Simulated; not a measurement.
## Angle-resolved view of monolayer Ti5S8

Wanted: the bands by layer, the work function or ionisation potential, and valence spectra of monolayer Ti5S8.

Method: DFT, LDA, plane-wave PAW, default files, scalar-relativistic.

## 1. The structure

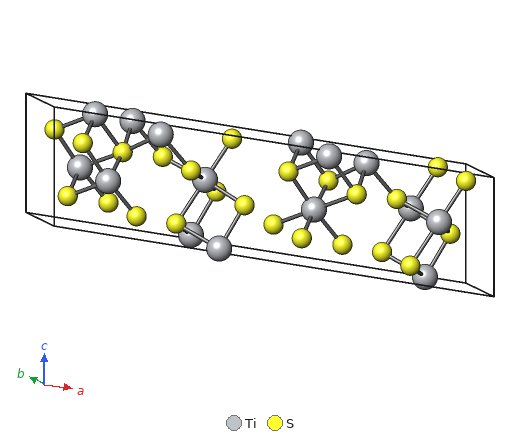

Start, viewed slightly off an axis; titanium light grey, sulfur yellow. This picture shows the conventional cell, with its axes. Some periodic images of atoms are drawn too.

## 2. The crystal that the slab is cut from

The crystal itself, as given and without relaxation, is the reference for what the surface changes.

File input.yaml:

```yaml
crystal:
  lattice:
    - [12.046685, -1.709903, 0.0]
    - [12.046685, 1.709903, 0.0]
    - [-1.378816, 0.0, 5.786911]
  atoms:
    - { symbol: Ti, position: [0.877307, 0.877307, 0.549829] }
    - { symbol: Ti, position: [0.374876, 0.374876, 0.044152] }
    - { symbol: Ti, position: [0.124973, 0.124973, 0.446984] }
    - { symbol: Ti, position: [0.6249, 0.6249, 0.965687] }
    - { symbol: Ti, position: [0.757794, 0.757794, 0.088399] }
    - { symbol: S, position: [0.190294, 0.190294, 0.85252] }
    - { symbol: S, position: [0.688848, 0.688848, 0.348866] }
    - { symbol: S, position: [0.935051, 0.935051, 0.264736] }
    - { symbol: S, position: [0.437088, 0.437088, 0.76827] }
    - { symbol: S, position: [0.567267, 0.567267, 0.568551] }
    - { symbol: S, position: [0.063662, 0.063662, 0.065562] }
    - { symbol: S, position: [0.812649, 0.812649, 0.80636] }
    - { symbol: S, position: [0.3122, 0.3122, 0.325433] }
kpoints:
  mp_grid: { grid: [12, 12, 8] }
scf:
  occupations: { method: fermi_dirac, width: 0.05 }
  n_extra_bands: 13
hamiltonian:
  xc: lda
  pseudopotentials: { kind: paw }
output:
  forces: true
  stress: true
  efg: { contact_densities: true }
  dos:
    projected: true
    de: 0.05
    e_range: [-30, 12]
    nscf_kmesh: { grid: [16, 16, 10] }
```

Launch:

```bash
$ dft run input.yaml --threads 2 --pin off --max-ram 6144MiB --backend cpu --events-out ev --progress --plain --runs-dir out
```

Numbers of over 12 decimals in the logs are rounded to 6 here.

The program printed:

```text
basis.fft_grid_basis auto: the FFT boxes are laid along the combinations [[1, -1, 0], [0, 1, 0], [0, 0, 1]] of the cell's own vectors, 3.420, 12.167 and 5.949 Å long. The dense box has 24×90×40 points. Along the cell's own vectors, as sized, it would have 90×90×40, 3.75 times as many. Of the 2 symmetry operations that the crystal satisfies within crystal.symmetry.tolerance (time reversal apart; of a slab, those that  [...]
scf.n_extra_bands = 13 over 54 filled bands (N_el = 108.0): the run solves 67 bands
Engine: dft, aarch64-unknown-linux-gnu
Pseudopotentials: kind: paw
Pseudopotential: Ti, paw, valence charge 12, recommended cutoff 420 eV (normal), Ti.paw
Pseudopotential: S, paw, valence charge 6, recommended cutoff 420 eV (normal), S.paw
Functional definition: SPW92
  exchange = slater_x
  correlation = pw_c
Crystal: 13 atoms, lattice volume = 238.405 Å³
Basis set: ecut = 420 eV, 4669 PW (Γ), FFT grids on a1−a2, a2, a3
Bands: 67, of which v1, the nominal top of the filled ones, is band 54 counted from 1 (53 counted from 0)
Symmetry: 2 space group operations
Space group: Cm (ITA 8), of the structure as read, at distance tolerance 6.2e-5 Å
k-points: 320 of 1152 (time reversal used)
Non-local potential: Ti, projectors of the file, l = 0: 3, l = 1: 2, l = 2: 3, l = 3: 1
Non-local potential: S, projectors of the file, l = 0: 2, l = 1: 2, l = 2: 2
PAW form: soft (Blöchl's): semilocal exchange-correlation on the pseudo side does not see the compensation charge
PAW frozen core: Ti, regenerated for the run's functional, and the local potential with it (the file was generated under x = pbe(κ = 0.804, μ = 0.219515), c = pbe(β = 0.066725))
PAW frozen core: S, regenerated for the run's functional, and the local potential with it (the file was generated under x = pbe(κ = 0.804, μ = 0.219515), c = pbe(β = 0.066725))
PAW one-centre angular grid: Ti, 590 points (default); XC on 64 Gauss nodes
PAW one-centre angular grid: S, 110 points (default); XC on 64 Gauss nodes
Initial density: superposition of atomic densities (neutral atoms: chi_scale 0, normalization atom), corrected by the library's trained network
Initial wavefunctions: pseudopotential atomic-orbital guess
Functional: x = slater, c = lda
SCF iter   1: F=—  HF=-19226.860357 eV  |F-HF|=—  |Δ(HF+E_count)|=         —  Δρ=8.53e-3  dr2=3.29e-1  ethr=1.77e-3  ⟨swp⟩=5.7  Hψ=83967  notcnv=0
preconditioner: auto → LDOS  [metal: Δε(μ)=0.001 eV  Ē_g=6.581 eV  σ=0.050 eV  W_gap=0.01  n_scr=66 (ndim 8)  ℏωp=19.8 eV  f_vac=0.016  D(μ)=8.88/eV (n_scr^D=66)  β→1.0]
SCF iter   2: F=—  HF=-19226.821958 eV  |F-HF|=—  |Δ(HF+E_count)|=   3.84e-2  Δρ=3.57e-3  dr2=3.72e-2  ethr=3.04e-4  ⟨swp⟩=2.0  Hψ=37375  notcnv=0
SCF iter   3: F=—  HF=-19226.814022 eV  |F-HF|=—  |Δ(HF+E_count)|=   7.94e-3  Δρ=1.28e-3  dr2=7.23e-3  ethr=3.45e-5  ⟨swp⟩=2.0  Hψ=35109  notcnv=0
SCF iter   4: F=—  HF=-19226.812656 eV  |F-HF|=—  |Δ(HF+E_count)|=   1.37e-3  Δρ=3.14e-4  dr2=4.84e-4  ethr=6.69e-6  ⟨swp⟩=2.0  Hψ=28901  notcnv=0
SCF iter   5: F=—  HF=-19226.812588 eV  |F-HF|=—  |Δ(HF+E_count)|=   6.81e-5  Δρ=8.77e-5  dr2=3.99e-5  ethr=4.48e-7  ⟨swp⟩=2.0  Hψ=29271  notcnv=0
SCF iter   6: F=—  HF=-19226.812704 eV  |F-HF|=—  |Δ(HF+E_count)|=   1.16e-4  Δρ=2.70e-5  dr2=3.29e-6  ethr=3.70e-8  ⟨swp⟩=2.0  Hψ=29681  notcnv=0
SCF iter   7: F=—  HF=-19226.812703 eV  |F-HF|=—  |Δ(HF+E_count)|=   4.03e-7  Δρ=7.98e-6  dr2=2.94e-7  ethr=3.05e-9  ⟨swp⟩=2.0  Hψ=29828  notcnv=0
SCF iter   8: F=-19226.812703 eV  HF=-19226.812703 eV  |F-HF|=1.98e-8  |Δ(HF+E_count)|=   1.57e-8  Δρ=2.36e-6  dr2=2.38e-8  ethr=9.26e-11  ⟨swp⟩=4.8  Hψ=70649  notcnv=0
the search or the solves at the SCF's close seem to have found levels that the self-consistency loop had missed (the run counts 1). By its estimate they hold under 1e-12 electrons; where the run keeps them, the occupations were computed again with them
SCF 1 converged in 8 iterations: F = -19226.812703 eV  dr2 = 2.38e-8
[...]
NSCF: frozen V_eff on 690 k-points
```

Run time: 7.9 min. Hardware: 2 threads of Arm Neoverse V1, shared host; peak memory 4.3 GiB.

The run was cut off at the time limit after its SCF cycle had converged; no result of it is taken.

## 3. Relaxing the atoms

System of this step: Ti5S8. The cell holds 13 atoms: 8 S and 5 Ti. Its edges and angles: a = 3.420 Å, b = 5.949 Å, c = 23.752 Å, α = 90.0°, β = 90.0°, γ = 90.0°. It derives from Ti5S8. How the cell was made: sheets cut from a layered crystal; 1 sheet. Regions: L1, 2 atoms (2 S); L2, 2 atoms (2 Ti); L3, 2 atoms (2 S); mid, 1 atom (1 Ti); rest, 6 atoms (4 S and 2 Ti). Vacuum lies along c.

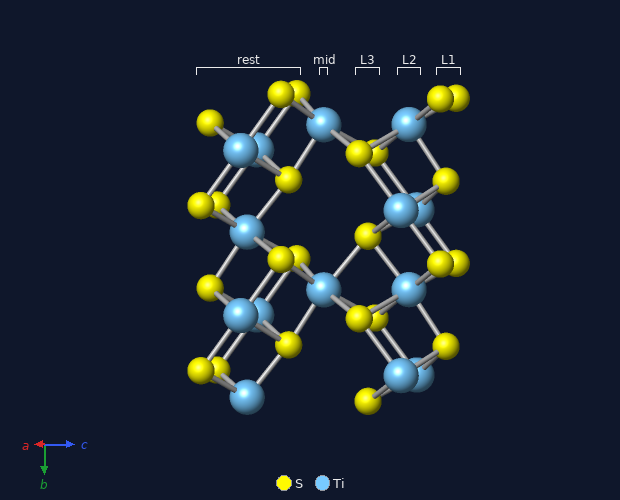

The cell of this step (sulfur yellow, titanium blue). 1×2×1 cells are drawn. Some periodic images of atoms are drawn too.

Levels and vacuum steps follow bond lengths, so the atoms are relaxed first. A dipole correction cancels the field between unlike faces. A dispersion term is on. Its parameters are those fitted for PBE, a rough choice beside LDA, which binds strongly by itself.

File input.yaml:

```yaml
crystal:
  lattice:
    - [3.419806, 0.0, 0.0]
    - [0.0, 5.94890515, 0.0]
    - [0.0, 0.0, 23.7520917417]
  atoms:
    - { symbol: S, position: [0.0, 0.055491534, 0.684238336] }
    - { symbol: S, position: [0.5, 0.55588657, 0.680681117] }
    - { symbol: Ti, position: [0.5, 0.212851036, 0.623811975] }
    - { symbol: Ti, position: [0.0, 0.731622561, 0.623739942] }
    - { symbol: S, position: [0.5, 0.889700432, 0.560711531] }
    - { symbol: S, position: [0.0, 0.387403802, 0.559284696] }
    - { symbol: Ti, position: [0.5, 0.214887483, 0.49267933] }
    - { symbol: S, position: [0.0, 0.028924743, 0.438994418] }
    - { symbol: S, position: [0.5, 0.548419222, 0.438551369] }
    - { symbol: Ti, position: [0.0, 0.369040105, 0.377149116] }
    - { symbol: Ti, position: [0.5, 0.8656451, 0.374750336] }
    - { symbol: S, position: [0.5, 0.204942762, 0.317771665] }
    - { symbol: S, position: [0.0, 0.703320907, 0.315761664] }
kpoints:
  mp_grid: { grid: [10, 6, 1] }
scf:
  occupations: { method: fermi_dirac, width: 0.05 }
  n_extra_bands: 11
hamiltonian:
  xc: lda
  pseudopotentials: { kind: paw }
  dispersion: d3bj
output:
  forces: true
  write_potential: true
  volumetric_format: []
efield:
  axis: 3
  dipole_correction: true
relax:
  f_tol: 0.03
  max_steps: 45
  cell: { fix: [c, alpha, beta] }
```

The program printed:

```text
Warning: the engine holds no damping parameters fitted to this dispersion correction and functional, so the run takes those fitted to pbe (hamiltonian.dispersion, under Limitations)
[...]
Crystal: 13 atoms, lattice volume = 483.215 Å³
Basis set: ecut = 420 eV, 9455 PW (Γ)
Bands: 65, of which v1, the nominal top of the filled ones, is band 54 counted from 1 (53 counted from 0)
Symmetry: 2 space group operations
[...]
k-points: 24 of 60 (time reversal used)
[...]
SCF iter   1: F=—  HF=-19231.333328 eV  |F-HF|=—  |Δ(HF+E_count)|=         —  Δρ=6.14e-3  dr2=4.30e-1  ethr=1.77e-3  p=0.001 e·Å  D=4.77e-4 V/Å  ΔV_dip=-0.01 eV  dr2_dipole=6.39e-2  V_vac-E_F(+/−)=5.93/5.94 eV  ⟨swp⟩=6.5  Hψ=6450  notcnv=0
efield: sawtooth ramp at fractional position 0.9500 (placed from the atoms, in the widest stretch of the axis that holds none; the zero of the levels goes with the place), width 0.1000; the density the first Hamiltonian is built on has a dipole p = 0.001 e·Å; the dipole correction subtracts the counter field D = 4.77e-4 V/Å, which shifts the + side's vacuum level by -0.01 eV against the − side's; the planar-averaged density in the ramp window peaks in size at 7.4e-5 e/Å³
[...]
SCF iter   2: F=—  HF=-19231.295575 eV  |F-HF|=—  |Δ(HF+E_count)|=   3.78e-2  Δρ=2.70e-3  dr2=4.89e-2  ethr=3.99e-4  p=0.002 e·Å  D=8.54e-4 V/Å  ΔV_dip=-0.02 eV  dr2_dipole=5.65e-4  V_vac-E_F(+/−)=5.82/5.84 eV  ⟨swp⟩=2.0  Hψ=2677  notcnv=0
[...]
SCF iter   8: F=-19231.285262 eV  HF=-19231.285262 eV  |F-HF|=1.94e-8  |Δ(HF+E_count)|=   1.95e-7  Δρ=1.80e-6  dr2=3.57e-8  ethr=9.26e-11  p=0.007 e·Å  D=2.77e-3 V/Å  ΔV_dip=-0.07 eV  dr2_dipole=5.62e-9  V_vac-E_F(+/−)=5.78/5.85 eV  ⟨swp⟩=11.1  Hψ=12322  notcnv=0
SCF 1 converged in 8 iterations: F = -19231.285262 eV  dr2 = 3.57e-8
[...]
relax step   1: F+E_penalty+E_count = -19231.28526243 eV  Δ(F+E_penalty+E_count) = +0.000e0 eV  max|allowed force component| = 7.842e-1 eV/Å  Δτ_max = 0.0000 Å  P = -4.965 GPa  Ω = 483.215 Å³  fix = [c, alpha, beta]  reactions: c -4.428 GPa; alpha -0.045 GPa/rad  (8 SCF iters, dr2 threshold 1.00e-7 eV, accepted)
Crystal: 13 atoms, lattice volume = 441.495 Å³
Basis set: ecut = 420 eV, 8615 PW (Γ)
[...]
iter 1 solved again at ethr=2.39e-3 eV; its pass at ethr=3.10e-3 eV (dr2=2.58e0 eV) is discarded
SCF iter   1: F=—  HF=-19232.363784 eV  |F-HF|=—  |Δ(HF+E_count)|=         —  Δρ=1.25e-2  dr2=2.61e0  ethr=2.39e-3  p=0.007 e·Å  D=2.77e-3 V/Å  ΔV_dip=-0.07 eV  dr2_dipole=2.85e-3  V_vac-E_F(+/−)=6.26/6.33 eV  ⟨swp⟩=1.3  Hψ=9472  notcnv=0
efield: sawtooth ramp at fractional position 0.9500 (handed on by an earlier solve), width 0.1000; the density the first Hamiltonian is built on has a dipole p = 0.007 e·Å; the dipole correction subtracts the counter field D = 2.77e-3 V/Å, which shifts the + side's vacuum level by -0.07 eV against the − side's; the planar-averaged density in the ramp window peaks in size at 2.1e-6 e/Å³
[...]
SCF iter   2: F=—  HF=-19232.170573 eV  |F-HF|=—  |Δ(HF+E_count)|=   1.93e-1  Δρ=6.23e-3  dr2=3.78e-1  ethr=2.39e-3  p=-0.005 e·Å  D=-1.88e-3 V/Å  ΔV_dip=0.04 eV  dr2_dipole=2.82e-3  V_vac-E_F(+/−)=5.67/5.63 eV  ⟨swp⟩=2.9  Hψ=2443  notcnv=0  defer=1
[...]
SCF iter   8: F=-19232.083481 eV  HF=-19232.083481 eV  |F-HF|=6.99e-8  |Δ(HF+E_count)|=   5.15e-7  Δρ=4.92e-6  dr2=1.75e-7  ethr=1.20e-9  p=0.008 e·Å  D=3.33e-3 V/Å  ΔV_dip=-0.08 eV  dr2_dipole=9.17e-9  V_vac-E_F(+/−)=5.74/5.82 eV  ⟨swp⟩=12.3  Hψ=13321  notcnv=0
SCF 2 converged in 8 iterations: F = -19232.083481 eV  dr2 = 1.75e-7
relax step   2: F+E_penalty+E_count = -19232.08348067 eV  Δ(F+E_penalty+E_count) = -7.982e-1 eV  max|allowed force component| = 3.696e-1 eV/Å  Δτ_max = 0.1948 Å  P = +0.044 GPa  Ω = 441.495 Å³  energy of the carried Pulay correction = +3.516e-3 eV  fix = [c, alpha, beta]  reactions: c -0.167 GPa; alpha +0.062 GPa/rad  (8 SCF iters, dr2 threshold 1.30e-6 eV, accepted)
Crystal: 13 atoms, lattice volume = 445.902 Å³
Basis set: ecut = 420 eV, 8715 PW (Γ)
[...]
SCF iter   6: F=-19232.134292 eV  HF=-19232.134292 eV  |F-HF|=1.92e-7  |Δ(HF+E_count)|=   3.64e-6  Δρ=1.13e-5  dr2=8.56e-7  ethr=1.20e-9  p=0.010 e·Å  D=3.96e-3 V/Å  ΔV_dip=-0.09 eV  dr2_dipole=3.45e-8  V_vac-E_F(+/−)=5.71/5.81 eV  ⟨swp⟩=11.2  Hψ=14506  notcnv=0
SCF 3 converged in 6 iterations: F = -19232.134292 eV  dr2 = 8.56e-7
relax step   3: F+E_penalty+E_count = -19232.13429231 eV  Δ(F+E_penalty+E_count) = -5.081e-2 eV  max|allowed force component| = 1.476e-1 eV/Å  Δτ_max = 0.0751 Å  P = -0.042 GPa  Ω = 445.902 Å³  energy of the carried Pulay correction = +3.130e-3 eV  fix = [c, alpha, beta]  reactions: c +0.063 GPa; alpha -0.014 GPa/rad  (6 SCF iters, dr2 threshold 1.30e-6 eV, accepted)
[...]
relax step   4: F+E_penalty+E_count = -19232.13793740 eV  Δ(F+E_penalty+E_count) = -3.645e-3 eV  max|allowed force component| = 8.563e-2 eV/Å  Δτ_max = 0.0072 Å  P = -0.017 GPa  Ω = 444.656 Å³  energy of the carried Pulay correction = +3.238e-3 eV  fix = [c, alpha, beta]  reactions: c -0.027 GPa; alpha +0.002 GPa/rad  (5 SCF iters, dr2 threshold 1.30e-6 eV, accepted)
[...]
relax step   5: F+E_penalty+E_count = -19232.13497067 eV  Δ(F+E_penalty+E_count) = +2.967e-3 eV  max|allowed force component| = 1.687e-1 eV/Å  Δτ_max = 0.0219 Å  P = -0.004 GPa  Ω = 444.842 Å³  energy of the carried Pulay correction = +3.222e-3 eV  fix = [c, alpha, beta]  (6 SCF iters, dr2 threshold 4.58e-7 eV, rejected (line search))
[...]
relax step   6: F+E_penalty+E_count = -19232.13926196 eV  Δ(F+E_penalty+E_count) = -1.325e-3 eV  max|allowed force component| = 2.235e-2 eV/Å  Δτ_max = 0.0104 Å  P = +0.001 GPa  Ω = 444.533 Å³  energy of the carried Pulay correction = +3.249e-3 eV  fix = [c, alpha, beta]  reactions: c -0.008 GPa; alpha +0.004 GPa/rad  (9 SCF iters, accepted)
[...]
SCF iter   7: F=-19232.136985 eV  HF=-19232.136985 eV  |F-HF|=4.00e-11  |Δ(HF+E_count)|=  1.09e-11  Δρ=4.01e-8  dr2=9.25e-12  ethr=1.00e-12  p=0.011 e·Å  D=4.37e-3 V/Å  ΔV_dip=-0.10 eV  dr2_dipole=1.38e-13  V_vac-E_F(+/−)=5.72/5.83 eV  ⟨swp⟩=10.8  Hψ=9576  notcnv=0
SCF 7 converged in 7 iterations: F = -19232.136985 eV  dr2 = 9.25e-12
relax step   7: F+E_penalty+E_count = -19232.13698480 eV  Δ(F+E_penalty+E_count) = +2.277e-3 eV  max|allowed force component| = 2.238e-2 eV/Å  Δτ_max = 0.0000 Å  P = -0.005 GPa  Ω = 444.533 Å³  fix = [c, alpha, beta]  reactions: c -0.012 GPa; alpha +0.004 GPa/rad  stress off target by 1.18e-2 GPa on what of the cell is left free  SCF on the basis re-selected at this cell (its energy is not comparable with the rows above)  (7 SCF iters)
basis re-selected at this cell: Δ(F+E_penalty+E_count) = +2.277e-3 eV, ΔP = -0.005 GPa vs the last step (what re-selecting the basis moved, of the pressure what is left beyond the Pulay correction that the steps carried, after the strain that the cell walked since its last selection, with what the two solves' SCF thresholds leave and, on support functions, any second-order correction that the steps lacked; it is no m [...]
WARN: The output density's exchange-correlation potential varies sharply where the density is thin. Do not read a vacuum level from v_tot or v_xc, or from such a field of the output density. On a cell that repeats whose density bears no net charge and no dipole along the vacuum's axis use v_es (v_loc + v_h of the components); under efield.dipole_correction with no amplitude use v_es + v_field, which holds any externa [...]
SCF converged after 7 iterations
Free energy (F): -19232.136985 eV
[...]
Internal energy: -19232.076671 eV  (E = F + TS)
E sigma→0 (E₀):  -19232.106828 eV
Entropy (-TS):   -0.060314 eV (-4.640 meV/atom)
Fermi energy:    2.008440 eV
Dipole field:    D = 0.004372 V/Å  (p = 0.010740 e·Å, saw-weighted, corrected)
Work function:   Φ+ = 5.7224 eV   Φ− = 5.8262 eV
Levels:          The Fermi level and band energies are counted from a zero that moves with the ramp; work functions are not
[...]
--- Forces (eV/Å), atoms counted from 1 ---
  atom   1  S     -0.00000000     0.00029700    -0.00832970
  atom   2  S     -0.00000000     0.00485866     0.00502285
  atom   3  Ti    -0.00000000     0.00199118     0.02238142
  atom   4  Ti     0.00000000    -0.01386698    -0.01615799
  atom   5  S      0.00000000     0.00751777     0.00495121
  atom   6  S      0.00000000     0.00128891     0.00384669
  atom   7  Ti    -0.00000000    -0.01181511    -0.00922246
  atom   8  S      0.00000000     0.00842838    -0.00142242
  atom   9  S     -0.00000000     0.00812794     0.00455107
  atom  10  Ti     0.00000000    -0.00388058    -0.01716202
  atom  11  Ti    -0.00000000    -0.00959819    -0.00641717
  atom  12  S     -0.00000000     0.00409880     0.01051391
  atom  13  S     -0.00000000     0.00255015     0.00748843
  max |Σ_I F_I| component: 4.38e-5 eV/Å
--- Stress (GPa, compression-positive) ---
       -0.011842       0.000000       0.000000
        0.000000       0.010114      -0.003711
        0.000000      -0.003711      -0.011914
  P = ⅓ Tr σ = -0.0045 GPa (-0.045 kbar)
--- Band table (eV; the first three rows and the last of 24) ---
  k-point 0: bands = [... 50 lower, 1.0579, 1.5652, 1.5968, 1.6389, 2.0929, 2.1157, 2.2564, 2.3981, ... 7 higher]
  k-point 1: bands = [... 50 lower, 0.8764, 1.0187, 1.1929, 1.6378, 2.2154, 2.2796, 2.3055, 2.6053, ... 7 higher]
  k-point 2: bands = [... 50 lower, 0.6187, 0.7053, 1.0446, 1.7873, 2.1178, 2.2218, 2.3505, 2.8280, ... 7 higher]
  k-point 23: bands = [... 50 lower, 0.1526, 0.2926, 1.0220, 1.0361, 1.5873, 1.6258, 3.0994, 3.2280, ... 7 higher]
--- Relaxed structure (6 steps of the walk, 5 accepted, 1 SCFs on fresh bases) ---
  F+E_penalty+E_count = -19232.13698480 eV   max|allowed force component| = 2.238e-2 eV/Å   (the final SCF, on the basis selected at the relaxed cell)
  cell:  # Å, volume = 444.5326 Å³
    - [3.282582, -1.5792554046945332e-17, 0]
    - [-2.7471852526583795e-17, 5.701461, 0]
    - [0, 0, 23.7520917417]
  atoms:
    - { symbol: S, position: [-4.45030450939202e-18, 0.054232, 0.678782] }
    - { symbol: S, position: [0.500000, 0.552578, 0.676693] }
    - { symbol: Ti, position: [0.500000, 0.214026, 0.618851] }
    - { symbol: Ti, position: [-4.797183166969921e-18, 0.726173, 0.618884] }
    - { symbol: S, position: [0.500000, 0.882923, 0.556058] }
    - { symbol: S, position: [-2.009966166522473e-18, 0.391535, 0.555643] }
    - { symbol: Ti, position: [0.500000, 0.213614, 0.492485] }
    - { symbol: S, position: [9.40590314737686e-19, 0.022031, 0.441941] }
    - { symbol: S, position: [0.500000, 0.557930, 0.443319] }
    - { symbol: Ti, position: [5.1704035192933935e-18, 0.370498, 0.383489] }
    - { symbol: Ti, position: [0.500000, 0.870131, 0.378889] }
    - { symbol: S, position: [0.500000, 0.210547, 0.322765] }
    - { symbol: S, position: [3.2486056717008833e-18, 0.701919, 0.320326] }
```

Elapsed: 5.1 min, on 2 threads; peak memory 0.93 GiB.

[end of part 1 of 3]

[Logs are printed without paths, hosts, clocks, repeated set-up lines and the standing remarks that a program may print on its own settings, such as how far it seeks lower states.]

[Hosts, paths, dates, database ids (printed as entryN), source tags and the programs' standing remarks are cut or masked in the printed files.]

[Maps of the electrostatic potential energy from the program leave out the sawtooth potential of an applied field or a dipole correction, so their vacuum need not be flat; work functions include it.]
